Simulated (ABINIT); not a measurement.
# Beyond one shot: BN (Qingsongite), part 3 of 3

Wanted: G0W0 and self-consistent gaps of BN (Qingsongite), with the cost of the cycles.

ABINIT 10.8.3; LDA and many-body steps on it, plane waves. Known limits of the many-body steps: not at the basis limit; coarse k mesh.

So far. Step 11 (QSGW, cycle 3): Against the cycle before, the gap moves by +0.109 eV.

### 13. Screening, 6×6×6 mesh, 48 bands, screening to 264 eV

This step: RPA screening on LDA from quasiparticle energies and orbitals, plane waves, norm-conserving pseudopotentials.

The input, run.abi:

```
acell 3*1.0 Angstrom
rprim 
  -0.000000000000 1.807500000000 1.807500000000
  1.807500000000 0.000000000000 1.807500000000
  1.807500000000 1.807500000000 -0.000000000000
ntypat 2
znucl 5 7
natom 2
typat 1 2
xred 
  0.000000000000 0.000000000000 0.000000000000
  0.250000000000 0.250000000000 0.250000000000
pp_dirpath "pseudos"
pseudos "B.upf, N.upf"
ecut 36
ngkpt 6 6 6
nshiftk 1
shiftk 0 0 0
kptopt 1
chksymbreak 0
istwfk *1
occopt 1
irdwfk 1
optdriver 3
nband 48
ecuteps 9.7
inclvkb 2
awtr 1
symchi 1
irdqps 1
gwcalctyp 28
nqptdm 15
qptdm 
  0.1666666667 0.0000000000 0.0000000000
  0.3333333333 0.0000000000 0.0000000000
  0.5000000000 0.0000000000 0.0000000000
  0.1666666667 0.1666666667 0.0000000000
  0.3333333333 0.1666666667 0.0000000000
  0.5000000000 0.1666666667 0.0000000000
  -0.3333333333 0.1666666667 0.0000000000
  -0.1666666667 0.1666666667 0.0000000000
  0.3333333333 0.3333333333 0.0000000000
  0.5000000000 0.3333333333 0.0000000000
  -0.3333333333 0.3333333333 0.0000000000
  0.5000000000 0.5000000000 0.0000000000
  0.5000000000 0.3333333333 0.1666666667
  -0.3333333333 0.3333333333 0.1666666667
  -0.3333333333 0.5000000000 0.1666666667
indata_prefix "in"
outdata_prefix "out"
tmpdata_prefix "tmp"
```

The input, mrgscr.stdin:

```
2
merged
q0_SCR
out_SCR
1
```

The run is started by

```console
> OMP_NUM_THREADS=1 mpirun -n 4 abinit run.abi > log; mrgscr < mrgscr.stdin
```

What it wrote:

```text
.Version 10.8.3 of ABINIT. v10.8.2 released Aug 2026.

 Symmetries : space group F-4 3 m (#216); Bravais cF (face-center cubic)
[... echo of the input left out ...]
== DATASET  1 ==================================================================
-   mpi_nproc: 4, omp_nthreads: 1 (-1 if OMP is not activated)

--- !DatasetInfo
iteration_state: {dtset: 1, }
dimensions: {natom: 2, nkpt: 16, mband: 48, nsppol: 1, nspinor: 1, nspden: 1, mpw: 869, }
cutoff_energies: {ecut:  36.0, pawecutdg:  -1.0, }
[...]
q-point number  1        q = ( 0.166667, 0.000000, 0.000000) [r.l.u.]
--------------------------------------------------------------------------------
[... chi0 elements left out ...]
  Average fulfillment of the sum rule on Im[epsilon] for q-point    2 :    109.27  [%]

--------------------------------------------------------------------------------
  q-point number  2        q = ( 0.333333, 0.000000, 0.000000) [r.l.u.]
--------------------------------------------------------------------------------
[... chi0 elements left out ...]
  Average fulfillment of the sum rule on Im[epsilon] for q-point    3 :     99.93  [%]

 [... 13 further q-points ...]
```

Elapsed: 14 s, on 4 MPI ranks of Arm Neoverse N1, shared host; peak memory 0.39 GiB; 57 s of CPU time.

Numbers from this step:

| Item | Value |
| --- | --- |
| plasma frequency | 30.56 eV |
| plane waves in the screening matrix | 113 |

This screening reads the quasiparticle levels of the cycle before.

### 14. QSGW, cycle 4

This step: QSGW on LDA, plane waves, norm-conserving pseudopotentials.

Changes to run.abi since step 13:

```diff
@@ -23,12 +23,10 @@
 irdwfk 1
-optdriver 3
+optdriver 4
 nband 48
-ecuteps 9.7
-inclvkb 2
-awtr 1
-symchi 1
-irdqps 1
 gwcalctyp 28
-nqptdm 15
-qptdm 
+ecutsigx 36
+symsigma 0
+nkptgw 16
+kptgw 
+  0.0000000000 0.0000000000 0.0000000000
   0.1666666667 0.0000000000 0.0000000000
@@ -48,2 +46,24 @@
   -0.3333333333 0.5000000000 0.1666666667
+bdgw 
+  1 14
+  1 14
+  1 14
+  1 14
+  1 14
+  1 14
+  1 14
+  1 14
+  1 14
+  1 14
+  1 14
+  1 14
+  1 14
+  1 14
+  1 14
+  1 14
+ecuteps 9.7
+irdscr 1
+ppmodel 1
+irdqps 1
+rhoqpmix 0.3
 indata_prefix "in"
```

The run is started by

```console
> OMP_NUM_THREADS=1 mpirun -n 4 abinit run.abi > log
```

What it wrote:

```text
.Version 10.8.3 of ABINIT. v10.8.2 released Aug 2026.

 Symmetries : space group F-4 3 m (#216); Bravais cF (face-center cubic)
[... echo of the input left out ...]
== DATASET  1 ==================================================================
-   mpi_nproc: 4, omp_nthreads: 1 (-1 if OMP is not activated)

--- !DatasetInfo
iteration_state: {dtset: 1, }
dimensions: {natom: 2, nkpt: 16, mband: 48, nsppol: 1, nspinor: 1, nspden: 1, mpw: 869, }
cutoff_energies: {ecut:  36.0, pawecutdg:  -1.0, }
[...]
.  kptgw no:  3; Maximum DeltaE = (   0.364  -0.049) for band index: 13
[...]
.  kptgw no: 15; Maximum DeltaE = (   0.604  -0.003) for band index: 13
.  kptgw no: 16; Maximum DeltaE = (   0.404   0.021) for band index: 14

== END DATASET(S) ==============================================================
================================================================================

 -outvars: echo values of variables after computation  --------
           etotal      0.0000000000E+00
            nband          48
             nkpt          16
          spgroup         216
 [... the other variables as echoed above ...]

 Calculation completed.
```

Run time: 4.1 min. Hardware: 4 MPI ranks; peak memory 0.67 GiB.

Numbers from this step:

```
quasiparticle gap on the mesh                         : 6.920 eV
gap of the density functional on the mesh             : 4.420 eV
k of the valence top                                  : 0, 0, 0
k of the conduction bottom                            : 0.5, 0.5, 0
least direct quasiparticle gap on the computed points : 11.82 eV
```

Against the cycle before, the gap moves by +0.028 eV.

### 15. Screening, 6×6×6 mesh, 48 bands, screening to 264 eV

This step: RPA screening on LDA, plane waves, norm-conserving pseudopotentials.

The input, run.abi:

```
acell 3*1.0 Angstrom
rprim 
  -0.000000000000 1.807500000000 1.807500000000
  1.807500000000 0.000000000000 1.807500000000
  1.807500000000 1.807500000000 -0.000000000000
ntypat 2
znucl 5 7
natom 2
typat 1 2
xred 
  0.000000000000 0.000000000000 0.000000000000
  0.250000000000 0.250000000000 0.250000000000
pp_dirpath "pseudos"
pseudos "B.upf, N.upf"
ecut 36
ngkpt 6 6 6
nshiftk 1
shiftk 0 0 0
kptopt 1
chksymbreak 0
istwfk *1
occopt 1
irdwfk 1
optdriver 3
nband 48
ecuteps 9.7
inclvkb 2
awtr 1
symchi 1
gwcalctyp 28
mbpt_sciss 3.116 eV
nqptdm 1
qptdm 
  0 0 0
indata_prefix "in"
outdata_prefix "out"
tmpdata_prefix "tmp"
```

What it wrote:

```text
.Version 10.8.3 of ABINIT. v10.8.2 released Aug 2026.

 Symmetries : space group F-4 3 m (#216); Bravais cF (face-center cubic)
[... echo of the input left out ...]
== DATASET  1 ==================================================================
-   mpi_nproc: 4, omp_nthreads: 1 (-1 if OMP is not activated)

--- !DatasetInfo
iteration_state: {dtset: 1, }
dimensions: {natom: 2, nkpt: 16, mband: 48, nsppol: 1, nspinor: 1, nspden: 1, mpw: 869, }
cutoff_energies: {ecut:  36.0, pawecutdg:  -1.0, }
[...]
[... chi0 elements left out ...]
 For q-point:  0.000010 0.000020 0.000030
  dielectric constant =   3.7936
  dielectric constant without local fields =   4.0437

  Average fulfillment of the sum rule on Im[epsilon] for q-point    1 :     84.64  [%]
[... wings left out ...]
== END DATASET(S) ==============================================================
================================================================================

 -outvars: echo values of variables after computation  --------
           etotal      0.0000000000E+00
            nband          48
             nkpt          16
          spgroup         216
 [... the other variables as echoed above ...]

 Calculation completed.
```

It took 2.9 s on 4 MPI ranks; peak memory 0.1 GiB.

This step gave:

* ε∞ with local fields, on this mesh, along the program's q direction: 3.794
* the same without local fields: 4.044
* plasma frequency: 30.56 eV
* plane waves in the screening matrix: 113

This screening uses the functional's bands under a rigid shift, the mean opening of the cycle before.

### 16. Screening, 6×6×6 mesh, 48 bands, screening to 264 eV

This step: RPA screening on LDA from quasiparticle energies and orbitals, plane waves, norm-conserving pseudopotentials.

Changes to run.abi since step 15:

```diff
@@ -29,7 +29,21 @@
 symchi 1
+irdqps 1
 gwcalctyp 28
-mbpt_sciss 3.116 eV
-nqptdm 1
+nqptdm 15
 qptdm 
-  0 0 0
+  0.1666666667 0.0000000000 0.0000000000
+  0.3333333333 0.0000000000 0.0000000000
+  0.5000000000 0.0000000000 0.0000000000
+  0.1666666667 0.1666666667 0.0000000000
+  0.3333333333 0.1666666667 0.0000000000
+  0.5000000000 0.1666666667 0.0000000000
+  -0.3333333333 0.1666666667 0.0000000000
+  -0.1666666667 0.1666666667 0.0000000000
+  0.3333333333 0.3333333333 0.0000000000
+  0.5000000000 0.3333333333 0.0000000000
+  -0.3333333333 0.3333333333 0.0000000000
+  0.5000000000 0.5000000000 0.0000000000
+  0.5000000000 0.3333333333 0.1666666667
+  -0.3333333333 0.3333333333 0.1666666667
+  -0.3333333333 0.5000000000 0.1666666667
 indata_prefix "in"
```

mrgscr.stdin is that of step 13.

The run is started by

```console
> OMP_NUM_THREADS=1 mpirun -n 4 abinit run.abi > log; mrgscr < mrgscr.stdin
```

What it wrote:

```text
.Version 10.8.3 of ABINIT. v10.8.2 released Aug 2026.

 Symmetries : space group F-4 3 m (#216); Bravais cF (face-center cubic)
[... echo of the input left out ...]
== DATASET  1 ==================================================================
-   mpi_nproc: 4, omp_nthreads: 1 (-1 if OMP is not activated)

--- !DatasetInfo
iteration_state: {dtset: 1, }
dimensions: {natom: 2, nkpt: 16, mband: 48, nsppol: 1, nspinor: 1, nspden: 1, mpw: 869, }
cutoff_energies: {ecut:  36.0, pawecutdg:  -1.0, }
[...]
q-point number  1        q = ( 0.166667, 0.000000, 0.000000) [r.l.u.]
--------------------------------------------------------------------------------
[... chi0 elements left out ...]
  Average fulfillment of the sum rule on Im[epsilon] for q-point    2 :    109.36  [%]

--------------------------------------------------------------------------------
  q-point number  2        q = ( 0.333333, 0.000000, 0.000000) [r.l.u.]
--------------------------------------------------------------------------------
[... chi0 elements left out ...]
  Average fulfillment of the sum rule on Im[epsilon] for q-point    3 :    100.00  [%]

 [... 13 further q-points ...]
```

Wall time 14 s (4 MPI ranks); peak memory 0.39 GiB.

Numbers from this step:

```
plasma frequency                    : 30.56 eV
plane waves in the screening matrix : 113
```

This screening reads the quasiparticle levels of the cycle before.

### 17. QSGW, cycle 5

This step: QSGW on LDA, plane waves, norm-conserving pseudopotentials.

Changes to run.abi since step 16:

```diff
@@ -23,12 +23,10 @@
 irdwfk 1
-optdriver 3
+optdriver 4
 nband 48
-ecuteps 9.7
-inclvkb 2
-awtr 1
-symchi 1
-irdqps 1
 gwcalctyp 28
-nqptdm 15
-qptdm 
+ecutsigx 36
+symsigma 0
+nkptgw 16
+kptgw 
+  0.0000000000 0.0000000000 0.0000000000
   0.1666666667 0.0000000000 0.0000000000
@@ -48,2 +46,24 @@
   -0.3333333333 0.5000000000 0.1666666667
+bdgw 
+  1 14
+  1 14
+  1 14
+  1 14
+  1 14
+  1 14
+  1 14
+  1 14
+  1 14
+  1 14
+  1 14
+  1 14
+  1 14
+  1 14
+  1 14
+  1 14
+ecuteps 9.7
+irdscr 1
+ppmodel 1
+irdqps 1
+rhoqpmix 0.3
 indata_prefix "in"
```

The run is started by

```console
> OMP_NUM_THREADS=1 mpirun -n 4 abinit run.abi > log
```

What it wrote:

```text
.Version 10.8.3 of ABINIT. v10.8.2 released Aug 2026.

 Symmetries : space group F-4 3 m (#216); Bravais cF (face-center cubic)
[... echo of the input left out ...]
== DATASET  1 ==================================================================
-   mpi_nproc: 4, omp_nthreads: 1 (-1 if OMP is not activated)

--- !DatasetInfo
iteration_state: {dtset: 1, }
dimensions: {natom: 2, nkpt: 16, mband: 48, nsppol: 1, nspinor: 1, nspden: 1, mpw: 869, }
cutoff_energies: {ecut:  36.0, pawecutdg:  -1.0, }
[...]
.  kptgw no:  3; Maximum DeltaE = (  -0.069  -0.036) for band index: 14
[...]
.  kptgw no: 15; Maximum DeltaE = (  -0.254  -0.067) for band index: 14
.  kptgw no: 16; Maximum DeltaE = (  -1.267  -0.224) for band index: 14

== END DATASET(S) ==============================================================
================================================================================

 -outvars: echo values of variables after computation  --------
           etotal      0.0000000000E+00
            nband          48
             nkpt          16
          spgroup         216
 [... the other variables as echoed above ...]

 Calculation completed.
```

Wall time 4.1 min (4 MPI ranks); peak memory 0.67 GiB.

This step gave:

- quasiparticle gap on the mesh: 6.906 eV
- gap of the density functional on the mesh: 4.420 eV
- k of the valence top: 0, 0, 0
- k of the conduction bottom: 0.5, 0.5, 0
- least direct quasiparticle gap on the computed points: 11.81 eV

Against the cycle before, the gap moves by −0.014 eV.

### 18. Side by side

Times are wall times on 4 MPI ranks of Arm Neoverse N1, shared host, good to a factor of about two. A run's time includes the screening step that it read.

| run | mesh | bands | screening cutoff (eV) | DFT gap (eV) | gap on the mesh (eV) | direct (eV) | ε∞ used | time |
| --- | --- | --- | --- | --- | --- | --- | --- | --- |
| G0W0 | 6×6×6 | 48 | 264 | 4.420 | 6.165 | 10.921 | 4.43 | 22 s |
| QSGW, cycle 1 | 6×6×6 | 48 | 264 | 4.420 | 6.504 | 11.351 | 4.43 | 4.3 min |
| QSGW, cycle 2 | 6×6×6 | 48 | 264 | 4.420 | 6.783 | 11.631 | 3.87 | 4.4 min |
| QSGW, cycle 3 | 6×6×6 | 48 | 264 | 4.420 | 6.892 | 11.784 | 3.82 | 4.4 min |
| QSGW, cycle 4 | 6×6×6 | 48 | 264 | 4.420 | 6.920 | 11.819 | 3.80 | 4.4 min |
| QSGW, cycle 5 | 6×6×6 | 48 | 264 | 4.420 | 6.906 | 11.813 | 3.79 | 4.4 min |

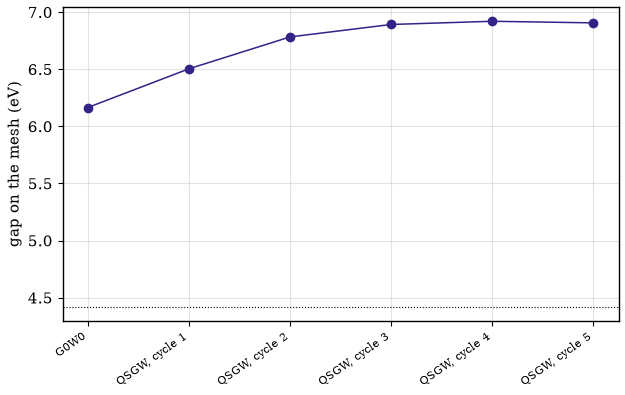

The gap through the cycles; the dotted line is the starting gap.

### 19. Results

```json
{
 "G0W0": "6.165 eV",
 "QSGW, cycle 1": "6.504 eV",
 "QSGW, cycle 2": "6.783 eV",
 "QSGW, cycle 3": "6.892 eV",
 "QSGW, cycle 4": "6.920 eV",
 "QSGW, cycle 5": "6.906 eV",
 "known limits": "not at the basis limit; coarse k mesh"
}
```

In words: Only the bands that the input lists are updated; the others, empty or deep, keep the functional's energies or take a rigid shift. QSGW ends at 6.91 eV, +0.74 eV from G0W0, after 5 cycles that took 22 min beside the first screening; the last moved the gap by 0.014 eV. Bands and cutoff are finite, so the gap is not at the basis limit. The miss can reach some tenths of an eV and take either sign; the mesh is an error of its own. The 6×6×6 mesh is coarse for this cell, which bears on the long-range parts of exchange and screening. In the updated screening the q = 0 part is built from Kohn-Sham bands under a rigid shift, the other q from the quasiparticle levels.

[Paths, hosts, dates, memory and timing lines, banners, echoed tables and standing remarks are left out of the program output.]

[Logs are printed without paths, hosts, clocks, repeated set-up lines and the standing remarks that a program may print on its own settings, such as how far it seeks lower states.]

[Runs of the session that timed out or met a known fault of the program may be left out.]

[Hosts, paths, dates, database ids (printed as entryN), source tags and the programs' standing remarks are cut or masked in the printed files.]

[G0W0 gaps are taken among the corrected bands and points alone; a level outside them can change the order at an edge.]

[Where the unnamed code stands beside ABINIT at settings called matched, ABINIT's density can come from a denser mesh and the files from another edition; pairs whose starting gaps differed by over 0.03 eV were left out, so agreement reads better than it is.]
